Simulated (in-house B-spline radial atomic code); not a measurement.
**Tc⁴⁰⁺: starting-point dependence of G0W0 and RPA**

G0W0 and RPA are one-shot methods. How much does the choice of start matter for Tc⁴⁰⁺?

The numbers are computed with an in-house B-spline radial atomic code, version 1 (RPA, second order, AC-SOSEX and G0W0 (contour deformation) on a non-relativistic mean field, all electrons; no spin-orbit coupling, Breit or QED terms), except any that are marked as measured or tabulated.

## Step 1: What is computed

```
element               : technetium (Z = 43)
charge                : +40
electrons             : 3
configuration         : [He] 2s1
next ion, run as well : 1s2
Hamiltonian           : non-relativistic, point nucleus
starts                : Hartree-Fock, PBE, ωB97X, CAM-B3LYP, B3LYP
```

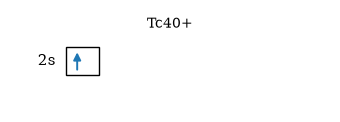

Occupation of the outer shells (arrows by Hund's rule).

## Step 2: The run with the Hartree-Fock start

The run's settings:

```ini
Z = 43
electrons = 3.0
configuration = [He] 2s1
hamiltonian = nr
method = hf
lmax = 9
spin_polarised = True
box_radius = 2.47
intervals = 45
```

On the command line:

```
$ python run_gw.py task.json out
```

The settings of every run stand in task.json; they run in order.

Main fields of the result record, rounded:

```text
{
  "status": "converged",
  "energies [hartree]": {
    "mean_field": -2036.500154,
    "exx_total": -2036.500154,
    "exchange": -30.67530449,
    "rpa": -0.22809286,
    "rpa_summed": -0.22793717,
    "direct_second_order": -0.24662001,
    "second_order_exchange": 0.19416151,
    "sosex": 0.17621104
  },
  "rpa_by_multipole [hartree]": [-0.0286707, -0.181592, -0.0120541, -0.00325594, -0.00121835, -0.000551911, -0.000283427, -0.000158804, -9.4278e-05, -5.76318e-05],
  "polarisability [bohr^3: independent particles, RPA]": [0.00130832, 0.00101559],
  "gap [hartree]": 8.417565,
  "levels [hartree]": [
    {"name": "2s up", "occ": 1, "e": -214.2646, "sx": -7.168907, "vxc": -7.168907, "sc": -0.2360243, "z": 0.9878616, "qp": -214.5007, "tail": -9.732851e-05},
    {"name": "1s down", "occ": 1, "e": -889.0328, "sx": -26.63357, "vxc": -26.63357, "sc": 0.07588527, "z": 0.999425, "qp": -888.9571, "tail": -0.0001201486},
    {"name": "1s up", "occ": 1, "e": -889.9347, "sx": -27.54814, "vxc": -27.54814, "sc": 0.2143979, "z": 0.9814571, "qp": -889.7204, "tail": -0.0001177701},
    {"name": "2s down", "occ": 0, "e": -207.995, "sx": -0.8787594, "vxc": -0.8787594, "sc": -0.3370841, "z": 0.9776902, "qp": -208.3322, "tail": -9.647559e-05}
  ],
  "ion_energies [hartree]": {
    "mean_field": -1822.236028,
    "exx_total": -1822.236028,
    "exchange": -26.65291902,
    "rpa": -0.091775034,
    "rpa_summed": -0.091673628,
    "direct_second_order": -0.092316757,
    "second_order_exchange": 0.046158998,
    "sosex": 0.045888537
  }
}
```

It took 1.2 s on 1 thread, shared host.

In the record, exx_total is the Hartree-Fock functional on the start's orbitals, rpa_summed the RPA energy up to lmax and rpa the same with the tail beyond it, gap the smallest same-spin excitation energy of the start. For a level, e is the start's value, sx and sc the exchange and correlation self-energies, vxc the start's own term, z the quasi-particle weight, and qp = e + sx − vxc + sc + tail. Deeper levels of weight under 0.85 meet poles of the self-energy and are not shown.

G0W0 moves 2s↑ down by 6.43 eV, to -5836.9 eV.

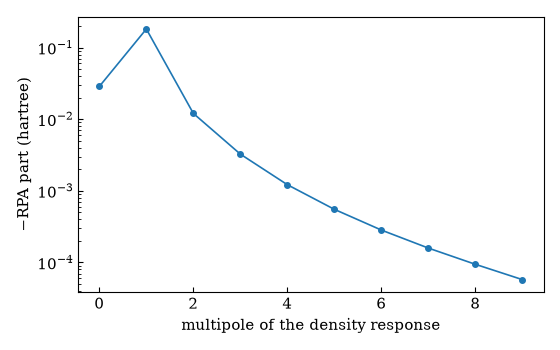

Parts of the RPA correlation energy by multipole, for this run.

## Step 3: The run with the PBE start

Settings: those of step 2 with these lines changed.

```diff
@@ -4,3 +4,3 @@
 hamiltonian = nr
-method = hf
+method = pbe,pbe
 lmax = 9
```

Results of the run:

```text
{
  "status": "converged",
  "energies [hartree]": {
    "mean_field": -2036.130286,
    "exx_total": -2036.497991,
    "exchange": -30.66325201,
    "rpa": -0.38572981,
    "rpa_summed": -0.38557407,
    "direct_second_order": -0.493804,
    "second_order_exchange": 0.44067952,
    "sosex": 0.33353253
  },
  "rpa_by_multipole [hartree]": [-0.0290994, -0.338615, -0.0122113, -0.00327751, -0.00122315, -0.000553232, -0.000283825, -0.000158919, -9.43121e-05, -5.76484e-05],
  "polarisability [bohr^3: independent particles, RPA]": [0.00355457, 0.00196033],
  "gap [hartree]": 3.001761,
  "levels [hartree]": [
    {"name": "2s up", "occ": 1, "e": -211.9724, "sx": -7.184314, "vxc": -4.89082, "sc": -0.3627527, "z": 0.9652094, "qp": -214.6287, "tail": -9.560969e-05},
    {"name": "1s down", "occ": 1, "e": -879.0634, "sx": -26.6208, "vxc": -16.6497, "sc": 0.08535144, "z": 0.9993133, "qp": -888.9493, "tail": -0.000123289},
    {"name": "1s up", "occ": 1, "e": -879.5083, "sx": -27.52139, "vxc": -17.09464, "sc": 0.01965344, "z": 0.9844308, "qp": -889.9156, "tail": -0.0001214893},
    {"name": "2s down", "occ": 0, "e": -209.8641, "sx": -0.9036933, "vxc": -2.788211, "sc": -0.6578207, "z": 0.8973587, "qp": -208.6375, "tail": -8.890231e-05}
  ],
  "ion_energies [hartree]": {
    "mean_field": -1821.734483,
    "exx_total": -1822.234476,
    "exchange": -26.64024412,
    "rpa": -0.092845752,
    "rpa_summed": -0.092744374,
    "direct_second_order": -0.093403099,
    "second_order_exchange": 0.046702204,
    "sosex": 0.046423902
  }
}
```

Wall time 1.2 s (1 thread, shared host).

Highest level 2s↑: -5768.1 eV in the start, -5840.3 eV after G0W0, weight 0.97.

## Step 4: The run with the ωB97X start

Settings: those of step 3 with these lines changed.

```diff
@@ -4,3 +4,3 @@
 hamiltonian = nr
-method = pbe,pbe
+method = wb97x
 lmax = 9
```

Results of the run:

```text
{
  "status": "converged",
  "energies [hartree]": {
    "mean_field": -2037.408515,
    "exx_total": -2036.497622,
    "exchange": -30.68131607,
    "rpa": -0.31604537,
    "rpa_summed": -0.31588956,
    "direct_second_order": -0.37324696,
    "second_order_exchange": 0.32026786,
    "sosex": 0.26383982
  },
  "rpa_by_multipole [hartree]": [-0.0289617, -0.269093, -0.0121883, -0.00327563, -0.00122307, -0.000553328, -0.000283912, -0.00015898, -9.43531e-05, -5.76757e-05],
  "polarisability [bohr^3: independent particles, RPA]": [0.00244741, 0.00157344],
  "gap [hartree]": 4.395328,
  "levels [hartree]": [
    {"name": "2s up", "occ": 1, "e": -212.5336, "sx": -7.183619, "vxc": -5.453857, "sc": -0.321876, "z": 0.974764, "qp": -214.5853, "tail": -9.672828e-05},
    {"name": "1s down", "occ": 1, "e": -881.0871, "sx": -26.6411, "vxc": -18.70003, "sc": 0.08227225, "z": 0.999348, "qp": -888.946, "tail": -0.0001236416},
    {"name": "1s up", "occ": 1, "e": -881.3311, "sx": -27.53791, "vxc": -18.94384, "sc": -0.04874819, "z": 0.9650543, "qp": -889.9741, "tail": -0.0001234613},
    {"name": "2s down", "occ": 0, "e": -209.2514, "sx": -0.8939302, "vxc": -2.170715, "sc": -0.5048079, "z": 0.943401, "qp": -208.4795, "tail": -0.0001090213}
  ],
  "ion_energies [hartree]": {
    "mean_field": -1823.368938,
    "exx_total": -1822.234505,
    "exchange": -26.66056531,
    "rpa": -0.092637941,
    "rpa_summed": -0.092536488,
    "direct_second_order": -0.093191583,
    "second_order_exchange": 0.046596443,
    "sosex": 0.046320008
  }
}
```

Wall time 1.4 s (1 thread, shared host).

G0W0 moves 2s↑ down by 55.8 eV, to -5839.2 eV.

## Step 5: The run with the CAM-B3LYP start

Settings: those of step 4 with these lines changed.

```diff
@@ -4,3 +4,3 @@
 hamiltonian = nr
-method = wb97x
+method = camb3lyp
 lmax = 9
```

Results of the run:

```text
{
  "status": "converged",
  "energies [hartree]": {
    "mean_field": -2036.451454,
    "exx_total": -2036.498903,
    "exchange": -30.66805933,
    "rpa": -0.32234396,
    "rpa_summed": -0.32218811,
    "direct_second_order": -0.38346117,
    "second_order_exchange": 0.33047203,
    "sosex": 0.27014347
  },
  "rpa_by_multipole [hartree]": [-0.0290069, -0.275359, -0.0121782, -0.00327339, -0.00122247, -0.000553227, -0.000283939, -0.000159034, -9.43898e-05, -5.76883e-05],
  "polarisability [bohr^3: independent particles, RPA]": [0.00254674, 0.00161393],
  "gap [hartree]": 4.218033,
  "levels [hartree]": [
    {"name": "2s up", "occ": 1, "e": -212.5144, "sx": -7.182284, "vxc": -5.431329, "sc": -0.327323, "z": 0.9736015, "qp": -214.5928, "tail": -9.590013e-05},
    {"name": "1s down", "occ": 1, "e": -881.1652, "sx": -26.62525, "vxc": -18.75775, "sc": 0.08341541, "z": 0.9993413, "qp": -888.9494, "tail": -0.000118826},
    {"name": "1s up", "occ": 1, "e": -881.6666, "sx": -27.52858, "vxc": -19.26151, "sc": -0.04027248, "z": 0.9678278, "qp": -889.974, "tail": -0.0001169602},
    {"name": "2s down", "occ": 0, "e": -209.546, "sx": -0.8951156, "vxc": -2.453161, "sc": -0.5423692, "z": 0.9337375, "qp": -208.5305, "tail": -0.0001284329}
  ],
  "ion_energies [hartree]": {
    "mean_field": -1822.077741,
    "exx_total": -1822.235206,
    "exchange": -26.64526994,
    "rpa": -0.092628049,
    "rpa_summed": -0.09252666,
    "direct_second_order": -0.093182111,
    "second_order_exchange": 0.046591717,
    "sosex": 0.046315075
  }
}
```

Run time: 1.4 s. Hardware: 1 thread, shared host.

Highest level 2s↑: -5782.8 eV in the start, -5839.4 eV after G0W0, weight 0.97.

## Step 6: The run with the B3LYP start

Settings: those of step 5 with these lines changed.

```diff
@@ -4,3 +4,3 @@
 hamiltonian = nr
-method = camb3lyp
+method = b3lyp
 lmax = 9
```

Results of the run:

```text
{
  "status": "converged",
  "energies [hartree]": {
    "mean_field": -2036.242154,
    "exx_total": -2036.498912,
    "exchange": -30.6658715,
    "rpa": -0.32734052,
    "rpa_summed": -0.32718467,
    "direct_second_order": -0.39159078,
    "second_order_exchange": 0.33860149,
    "sosex": 0.27515062
  },
  "rpa_by_multipole [hartree]": [-0.0290067, -0.280353, -0.0121805, -0.00327367, -0.00122252, -0.000553232, -0.000283935, -0.00015903, -9.43872e-05, -5.76877e-05],
  "polarisability [bohr^3: independent particles, RPA]": [0.00262219, 0.00164367],
  "gap [hartree]": 4.095737,
  "levels [hartree]": [
    {"name": "2s up", "occ": 1, "e": -212.4427, "sx": -7.181696, "vxc": -5.358923, "sc": -0.3302873, "z": 0.9729675, "qp": -214.5959, "tail": -9.587863e-05},
    {"name": "1s down", "occ": 1, "e": -881.0841, "sx": -26.62332, "vxc": -18.67331, "sc": 0.08350831, "z": 0.9993396, "qp": -888.9507, "tail": -0.0001191638},
    {"name": "1s up", "occ": 1, "e": -881.5918, "sx": -27.52673, "vxc": -19.18338, "sc": -0.03278118, "z": 0.970339, "qp": -889.968, "tail": -0.0001167899},
    {"name": "2s down", "occ": 0, "e": -209.6358, "sx": -0.894562, "vxc": -2.541426, "sc": -0.5531539, "z": 0.9307226, "qp": -208.5422, "tail": -9.157525e-05}
  ],
  "ion_energies [hartree]": {
    "mean_field": -1821.874728,
    "exx_total": -1822.235204,
    "exchange": -26.64332303,
    "rpa": -0.09262688,
    "rpa_summed": -0.092525488,
    "direct_second_order": -0.093180969,
    "second_order_exchange": 0.046591146,
    "sosex": 0.046314491
  }
}
```

It took 1.2 s on 1 thread, shared host.

G0W0 moves 2s↑ down by 58.6 eV, to -5839.5 eV.

## Step 7: The members side by side

```csv
start,level,mean field (eV),G0W0 (eV),weight,RPA (hartree),RPA+SOSEX (hartree),"α, direct RPA (bohr³)",time,miss (eV)
Hartree-Fock,2s↑,-5830.4,-5836.9,0.988,-0.22809,-0.05188,0.001016,1.2 s,-172
PBE,2s↑,-5768.1,-5840.3,0.965,-0.38573,-0.05220,0.001960,1.2 s,-168
ωB97X,2s↑,-5783.3,-5839.2,0.975,-0.31605,-0.05221,0.001573,1.4 s,-169
CAM-B3LYP,2s↑,-5782.8,-5839.4,0.974,-0.32234,-0.05220,0.001614,1.4 s,-169
B3LYP,2s↑,-5780.9,-5839.5,0.973,-0.32734,-0.05219,0.001644,1.2 s,-169
```

The miss is the G0W0 removal energy (the level with its sign changed) less the tabulated theoretical ionisation energy, 6008.4 eV. Times are single runs on a shared host.

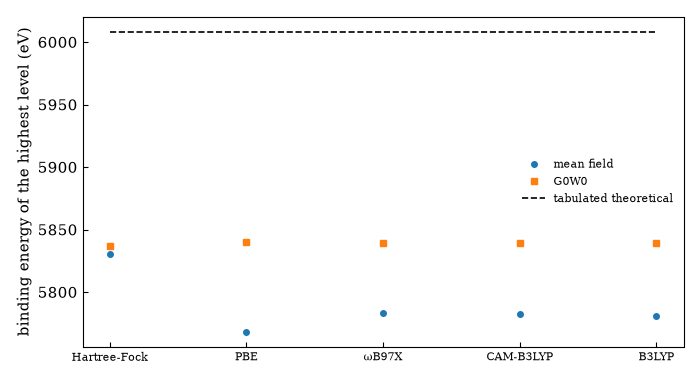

Binding energy of the highest occupied level, before and after G0W0, with the tabulated theoretical ionisation energy dashed.

Energy to remove one electron as a difference of total energies (eV), each species on its own start:

```csv
start,mean field,HF functional,RPA,RPA+SOSEX,second order
Hartree-Fock,5830.4,5830.4,5834.1,5830.6,5830.6
PBE,5834.0,5830.4,5838.4,5830.6,5830.6
ωB97X,5824.3,5830.4,5836.5,5830.6,5830.6
CAM-B3LYP,5833.4,5830.4,5836.7,5830.6,5830.6
B3LYP,5833.2,5830.4,5836.8,5830.6,5830.6
```

## Step 8: Results

```
                                          quantity                                                          value
   highest level, mean field (range over the runs)                                          -5830.4 to -5768.1 eV
         highest level, G0W0 (range over the runs)                                          -5840.3 to -5836.9 eV
                            RPA correlation energy                                     -0.3857 to -0.2281 hartree
                                         RPA+SOSEX                                     -0.0522 to -0.0519 hartree
tabulated theoretical ionisation energy (2s shell)  6008.4 eV (NIST Atomic Spectra Database, ionization energies)
               G0W0 removal energy less that value                                                -172 to -168 eV
```

**Reading.** G0W0 turns a spread of 62.4 eV among the starts into one of 3.5 eV, 5.6 % of it. Without exact exchange the level is bound too weakly, and G0W0 lowers it by 72 eV. RPA gives the most correlation on PBE and the least on Hartree-Fock (41 % apart); over the runs it loosely follows the gap of the start, as smaller excitation energies give more correlation. The tabulated theoretical ionisation energy is 6008.4 eV. G0W0 is off by about -169 eV (-2.8 %) in every run shown, whatever the start. Relativity, left out here, binds an s electron more tightly: it works in the direction of closing this gap. Read as a removal energy, the bare PBE level is off by -240 eV (-4.0 %) and the nearest bare level, Hartree-Fock's, by -178 eV. As differences of total energies the mean miss over the starts is 177 eV for mean field, 172 eV for RPA, 178 eV for RPA+SOSEX. For so heavy an element the non-relativistic levels are a model, not the real atom's.
